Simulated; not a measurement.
Geometry relaxation, with input and output: CH9AsOSi (part 1 of 2)

CH9AsOSi, computed with RKS PBE0-D4/def2-SVP.

The input holds or restrains some coordinates. Forces given for the steps count only the free coordinates. Figures and captions count atoms from 1; the log counts them from 0 in places.

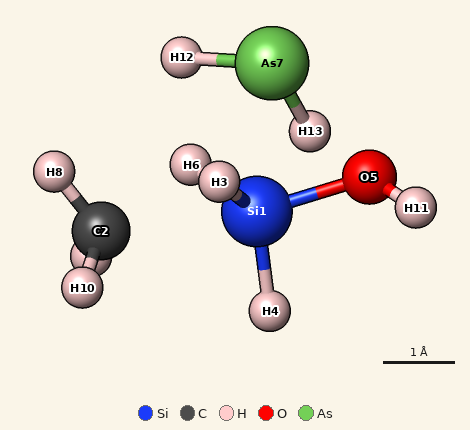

**Figure 1.** The starting structure (ball-and-stick view, seen at a tilt; atoms are numbered from 1 in the order of the input). Bond lengths as drawn: As–H 1.50 to 1.52 Å, C–H 1.08 to 1.09 Å, H–O 0.96 Å, H–Si 1.46 to 1.57 Å and O–Si 1.67 Å.

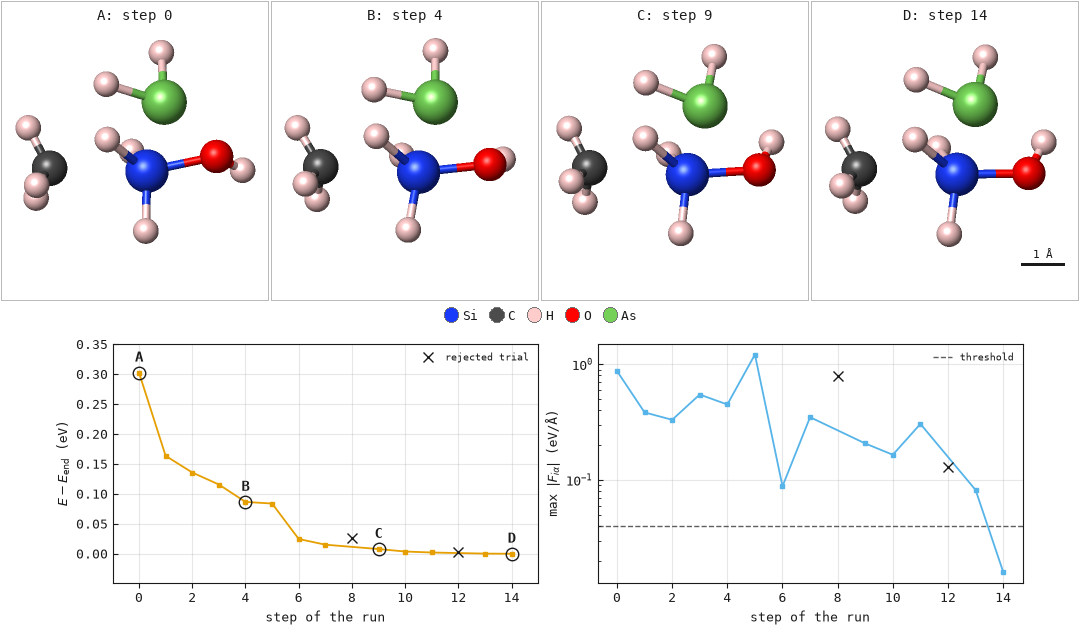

**Figure 2.** Frames of the restrained relaxation (ball-and-stick view, seen at a tilt) above the curves, on which the letters mark them (the first geometry is step 0 here and step 1 in the log).

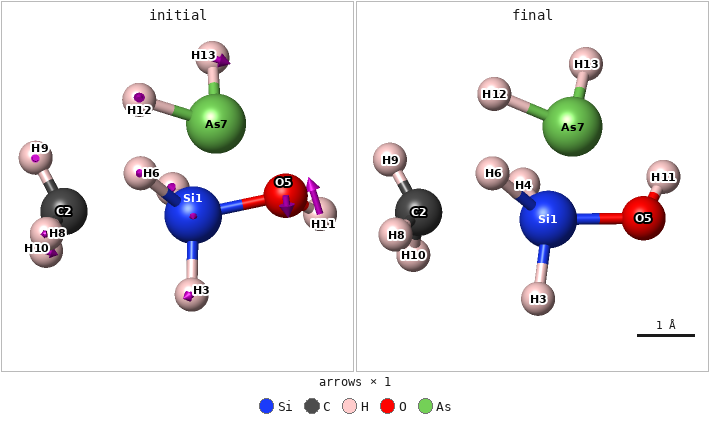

**Figure 3.** Before (left) and after (right) the restrained relaxation, at one scale (ball-and-stick view, seen at a tilt). The pink arrows give the displacements, at true length. The largest move after the best rigid fit is that of H11, 0.69 Å. By element the largest moves are H 0.69 Å, O 0.41 Å, Si 0.10 Å, As 0.07 Å, C 0.02 Å. Distances before and after: Si1–H6 1.568 → 1.661 Å, As7–H13 1.500 → 1.528 Å, Si1–H4 1.466 → 1.491 Å, Si1–O5 1.666 → 1.688 Å. Among the angles that change: O5–Si1–H6 118.9° → 130.2°, Si1–O5–H11 123.7° → 115.2°, H4–Si1–H6 107.8° → 99.8°. Over 14 geometry steps the energy falls by 0.303 eV. The largest force component goes from 0.88 to 0.016 eV/Å. The line search rejected the trial steps at points 8, 12 (counted from 0) and went back. (Atoms are counted from 1 in the order of the input.)

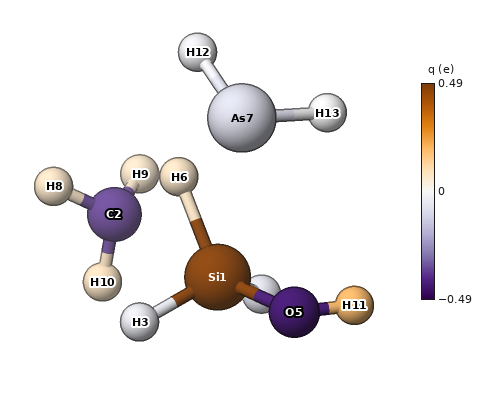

**Figure 4.** Mulliken charges, as the colour of each atom (ball-and-stick view, seen at a tilt; atoms are numbered from 1 in the order of the input). By element: Si +0.47, C −0.36, H −0.06 to +0.18, O −0.42 and As −0.07 e.

The input and output of the run follow.

## The input
```yaml
crystal:
  periodic: [false, false, false]
  atoms:
    - {symbol: Si, position_ang: [-0.936400, 0.242600, 0.102300]}
    - {symbol: C, position_ang: [0.669000, -0.960500, 1.283700]}
    - {symbol: H, position_ang: [-1.763100, -0.960500, 0.128000]}
    - {symbol: H, position_ang: [-0.879200, 1.201200, 1.210500]}
    - {symbol: O, position_ang: [-1.692500, 1.175700, -1.052800]}
    - {symbol: H, position_ang: [0.523000, -0.263900, -0.168800]}
    - {symbol: As, position_ang: [0.725700, 0.238800, -2.034500]}
    - {symbol: H, position_ang: [0.924900, -1.934700, 0.876200]}
    - {symbol: H, position_ang: [1.577000, -0.425000, 1.544900]}
    - {symbol: H, position_ang: [0.095100, -1.111700, 2.188700]}
    - {symbol: H, position_ang: [-2.531400, 1.611600, -0.916100]}
    - {symbol: H, position_ang: [2.047800, -0.377200, -1.607000]}
    - {symbol: H, position_ang: [1.240200, 1.563700, -1.555100]}
basis:
  gaussian: {orbitals: def2-SVP}
hamiltonian: {xc: pbe0, dispersion: d4}
relax: {f_tol: 0.04, max_steps: 150, escape_saddle: false, constraints: [{distance: [0, 6]}, {distance: [1, 5]}, {distance: [0, 1]}, {distance: [5, 6]}]}
```

Command:
```bash
dft run in.yaml --threads 8 --pin off --events-out ev --progress --plain --max-ram 19148MiB
```

## What the program printed
```
Functional definition: PBE0
  name "PBE0"
  cite "Adamo & Barone, J. Chem. Phys. 110, 6158 (1999) doi:10.1063/1.478522"
  cite "Perdew, Burke & Ernzerhof, Phys. Rev. Lett. 77, 3865 (1996) doi:10.1103/PhysRevLett.77.3865"
  parent pbe
  parameter a = 0.25
  parameter kappa = 0.804
  parameter beta = 0.06672455060314922
  exchange = (1 - a)*pbe_x(kappa = kappa, mu = beta*pi^2/3) + a*exact_x
  correlation = pbe_c(beta = beta)
1306 factors; integrals over basis functions are off by at most 3.9e-4 eV
mean field evaluation 1: about -71912.2244 eV, gradient 6.3e1 eV
mean field evaluation 2: about -71898.1858 eV, gradient 9.5e1 eV
mean field evaluation 4: about -71920.5243 eV, gradient 5.5e0 eV
mean field evaluation 8: about -71920.6078 eV, gradient 5.9e-1 eV
mean field evaluation 16: about -71920.6088 eV, gradient 2.8e-5 eV
mean field -71920.60877685 eV, -2643.0336230097 hartree, gradient 2.8e-5 eV, S^2 0.000000; 0 other end points of the search recorded, 0 dependent functions left out
the calculation of the forces begins
reference -71920.60880468 eV, -2643.0336240323 hartree; 35, 35 occupied and 88, 88 virtual orbitals, 1306 factors
relax step   1: F+E_penalty+E_count = -71920.85838285 eV  Δ(F+E_penalty+E_count) = +0.000e0 eV  max|allowed force component| = 8.751e-1 eV/Å  Δτ_max = 0.0000 Å  (26 SCF iters, accepted)
  distance Si 0 - As 6 held at 2.707121 Å   reaction = -1.2555e-1 eV/Å
  distance C 1 - H 5 held at 1.617505 Å   reaction = +1.1384e0 eV/Å
  distance Si 0 - C 1 held at 2.328189 Å   reaction = -8.7546e-3 eV/Å
  distance H 5 - As 6 held at 1.942841 Å   reaction = +3.2000e-1 eV/Å
these checks for a lower state are left out or cut short: starts, cluster_reference, orbital_swaps, neighbouring_geometries, increment
1306 factors; integrals over basis functions are off by at most 4.4e-4 eV
mean field -71920.74742648 eV, -2643.0387182895 hartree, gradient 1.8e-5 eV, S^2 0.000000; 0 other end points of the search recorded, 0 dependent functions left out
[... from here on the field's lines of each further geometry are left out, up to the last ...]
relax step   2: F+E_penalty+E_count = -71920.99730813 eV  Δ(F+E_penalty+E_count) = -1.389e-1 eV  max|allowed force component| = 3.839e-1 eV/Å  Δτ_max = 0.1857 Å  (28 SCF iters, accepted)
relax step   3: F+E_penalty+E_count = -71921.02516496 eV  Δ(F+E_penalty+E_count) = -2.786e-2 eV  max|allowed force component| = 3.313e-1 eV/Å  Δτ_max = 0.0930 Å  (28 SCF iters, accepted)
relax step   4: F+E_penalty+E_count = -71921.04522912 eV  Δ(F+E_penalty+E_count) = -2.006e-2 eV  max|allowed force component| = 5.479e-1 eV/Å  Δτ_max = 0.0918 Å  (28 SCF iters, accepted)
relax step   5: F+E_penalty+E_count = -71921.07430299 eV  Δ(F+E_penalty+E_count) = -2.907e-2 eV  max|allowed force component| = 4.493e-1 eV/Å  Δτ_max = 0.2000 Å  (28 SCF iters, accepted)
relax step   6: F+E_penalty+E_count = -71921.07702672 eV  Δ(F+E_penalty+E_count) = -2.724e-3 eV  max|allowed force component| = 1.213e0 eV/Å  Δτ_max = 0.1690 Å  (28 SCF iters, accepted)
relax step   7: F+E_penalty+E_count = -71921.13625075 eV  Δ(F+E_penalty+E_count) = -5.922e-2 eV  max|allowed force component| = 8.831e-2 eV/Å  Δτ_max = 0.2000 Å  (28 SCF iters, accepted)
relax step   8: F+E_penalty+E_count = -71921.14577323 eV  Δ(F+E_penalty+E_count) = -9.522e-3 eV  max|allowed force component| = 3.488e-1 eV/Å  Δτ_max = 0.1320 Å  (29 SCF iters, accepted)
relax step   9: F+E_penalty+E_count = -71921.13401560 eV  Δ(F+E_penalty+E_count) = +1.176e-2 eV  max|allowed force component| = 7.846e-1 eV/Å  Δτ_max = 0.1006 Å  (29 SCF iters, rejected (line search))
relax step  10: F+E_penalty+E_count = -71921.15306522 eV  Δ(F+E_penalty+E_count) = -7.292e-3 eV  max|allowed force component| = 2.069e-1 eV/Å  Δτ_max = 0.0493 Å  (25 SCF iters, accepted)
relax step  11: F+E_penalty+E_count = -71921.15720562 eV  Δ(F+E_penalty+E_count) = -4.140e-3 eV  max|allowed force component| = 1.653e-1 eV/Å  Δτ_max = 0.0999 Å  (25 SCF iters, accepted)
relax step  12: F+E_penalty+E_count = -71921.15882643 eV  Δ(F+E_penalty+E_count) = -1.621e-3 eV  max|allowed force component| = 3.053e-1 eV/Å  Δτ_max = 0.0494 Å  (25 SCF iters, accepted)
relax step  13: F+E_penalty+E_count = -71921.15786747 eV  Δ(F+E_penalty+E_count) = +9.590e-4 eV  max|allowed force component| = 1.287e-1 eV/Å  Δτ_max = 0.0762 Å  (25 SCF iters, rejected (line search))
relax step  14: F+E_penalty+E_count = -71921.16068460 eV  Δ(F+E_penalty+E_count) = -1.858e-3 eV  max|allowed force component| = 8.198e-2 eV/Å  Δτ_max = 0.0323 Å  (26 SCF iters, accepted)
the calculation of the forces begins
reference -71920.91246570 eV, -2643.0447833691 hartree; 35, 35 occupied and 88, 88 virtual orbitals, 1306 factors
relax step  15: F+E_penalty+E_count = -71921.16091384 eV  Δ(F+E_penalty+E_count) = -2.292e-4 eV  max|allowed force component| = 1.608e-2 eV/Å  Δτ_max = 0.0068 Å  (24 SCF iters, accepted)
  distance Si 0 - As 6 held at 2.707121 Å   reaction = +4.4064e-1 eV/Å
  distance C 1 - H 5 held at 1.617505 Å   reaction = +1.3934e0 eV/Å
  distance Si 0 - C 1 held at 2.328189 Å   reaction = -2.5236e-1 eV/Å
  distance H 5 - As 6 held at 1.942841 Å   reaction = -2.1781e-1 eV/Å
1306 factors; integrals over basis functions are off by at most 7.8e-4 eV
mean field -71920.91243825 eV, -2643.0447823602 hartree, gradient 1.2e-5 eV, S^2 0.000000; 1 other end points of the search recorded, 0 dependent functions left out
the calculation of the forces begins
reference -71920.91246570 eV, -2643.0447833691 hartree; 35, 35 occupied and 88, 88 virtual orbitals, 1306 factors
Total energy: -71921.16094129 eV, -2643.0539146786 hartree
Atom 0 at    -0.971597     0.149819     0.065254 Å, force     0.103814     0.141844    -0.470164 eV/Å
Atom 1 at     0.656039    -0.981258     1.286701 Å, force     0.127867     0.428381    -1.145862 eV/Å
Atom 2 at    -1.679646    -1.146100     0.147143 Å, force     0.007647     0.003395    -0.000498 eV/Å
Atom 3 at    -0.748843     1.137829     1.159816 Å, force    -0.000624    -0.004266    -0.006352 eV/Å
Atom 4 at    -2.036687     0.982451    -0.945885 Å, force    -0.002036    -0.009793    -0.004473 eV/Å
Atom 5 at     0.593888    -0.339754    -0.196854 Å, force     0.024671    -0.611633     1.489042 eV/Å
Atom 6 at     0.707949     0.209203    -2.057033 Å, force    -0.258978     0.053613     0.140220 eV/Å
Atom 7 at     0.979674    -1.981028     0.961828 Å, force    -0.001665    -0.000624    -0.002283 eV/Å
Atom 8 at     1.505809    -0.388807     1.654536 Å, force     0.003114    -0.000036    -0.000153 eV/Å
Atom 9 at    -0.110515    -1.068788     2.067587 Å, force    -0.005744     0.000179    -0.001116 eV/Å
Atom 10 at    -1.930122     1.939295    -0.954387 Å, force     0.003413     0.001780     0.002988 eV/Å
Atom 11 at     2.077261    -0.186302    -1.490050 Å, force     0.001911    -0.003275    -0.001025 eV/Å
Atom 12 at     0.956891     1.673541    -1.698656 Å, force    -0.003389     0.000436    -0.000326 eV/Å
Dipole moment:     0.211409     0.185707     0.258623 e Å
```

## Trajectory as extended XYZ (Å, eV, eV/Å), 15 frames, from step=1 to step=15
```
13
Properties=species:S:1:pos:R:3:forces:R:3 step=1 energy=-71920.85838
Si   -0.9364    0.2426    0.1023   -0.1722  -0.0013   0.0440
C     0.6690   -0.9605    1.2837   -0.1749   0.5324  -1.0299
H    -1.7631   -0.9605    0.1280   -0.1293  -0.5974   0.2636
H    -0.8792    1.2012    1.2105    0.1436   0.1193   0.5812
O    -1.6925    1.1757   -1.0528    0.0699   0.3079  -0.8751
H     0.5230   -0.2639   -0.1688    0.7626  -0.5768   0.5285
As    0.7257    0.2388   -2.0345   -0.3555  -0.2292  -0.0835
H     0.9249   -1.9347    0.8762    0.0965  -0.4108  -0.3293
H     1.5770   -0.4250    1.5449    0.4213   0.3349   0.0185
H     0.0951   -1.1117    2.1887   -0.6449   0.1019   0.4086
H    -2.5314    1.6116   -0.9161   -0.2415   0.1590   0.2290
H     2.0478   -0.3772   -1.6070    0.1834  -0.2711   0.1794
H     1.2402    1.5637   -1.5551    0.0410   0.5314   0.0650
13
Properties=species:S:1:pos:R:3:forces:R:3 step=2 energy=-71920.99731
Si   -0.9316    0.2204    0.0794    0.1911   0.0417  -0.1796
C     0.6861   -0.9595    1.2674   -0.4416   0.3880  -0.5391
H    -1.7161   -1.0354    0.1735    0.0098  -0.0573   0.0366
H    -0.8225    1.1253    1.2572   -0.0471   0.0138   0.0571
O    -1.6956    1.1772   -1.0673   -0.3314   0.2309  -0.3381
H     0.5716   -0.2946   -0.2026    0.2870  -0.4909   1.0989
As    0.7298    0.2613   -2.0575   -0.1883  -0.1773   0.0357
H     0.9539   -1.9617    0.9058   -0.0036  -0.0427  -0.0085
H     1.5779   -0.4048    1.5915   -0.0056   0.0383  -0.0225
H    -0.0463   -1.0262    2.1039    0.3328  -0.0060  -0.3839
H    -2.4994    1.6746   -0.8795    0.0974  -0.0281   0.1774
H     2.0050   -0.4291   -1.5396    0.0172   0.1577  -0.0026
H     1.1875    1.6525   -1.6322    0.0823  -0.0681   0.0687
13
Properties=species:S:1:pos:R:3:forces:R:3 step=3 energy=-71921.02516
Si   -0.9258    0.2298    0.0540   -0.0219  -0.0367  -0.2031
C     0.6748   -0.9523    1.2627   -0.0948   0.4891  -0.6862
H    -1.6806   -1.0493    0.1729    0.0378   0.0650  -0.0909
H    -0.8291    1.1147    1.2551   -0.0093   0.0172  -0.0573
O    -1.7500    1.1895   -1.0585   -0.2466   0.1346  -0.1870
H     0.6035   -0.2789   -0.2062    0.0707  -0.6098   1.3037
As    0.7385    0.2124   -2.0811   -0.1517   0.1154   0.1558
H     0.9940   -1.9433    0.9008   -0.0283   0.0761   0.0325
H     1.5322   -0.3582    1.6211   -0.0750  -0.1112  -0.0019
H    -0.0887   -1.0512    2.0640    0.3165   0.0222  -0.3313
H    -2.5162    1.7227   -0.8018    0.3186  -0.1509   0.1167
H     2.0335   -0.4304   -1.5483   -0.1026   0.0228   0.0122
H     1.2140    1.5948   -1.6346   -0.0134  -0.0337  -0.0631
```

Timing: the PBE0-D4/def2-SVP run behind this (13 atoms in its input) took 18 s of wall time on 8 threads of Arm Neoverse V2. The host was shared, and the program was a development build.
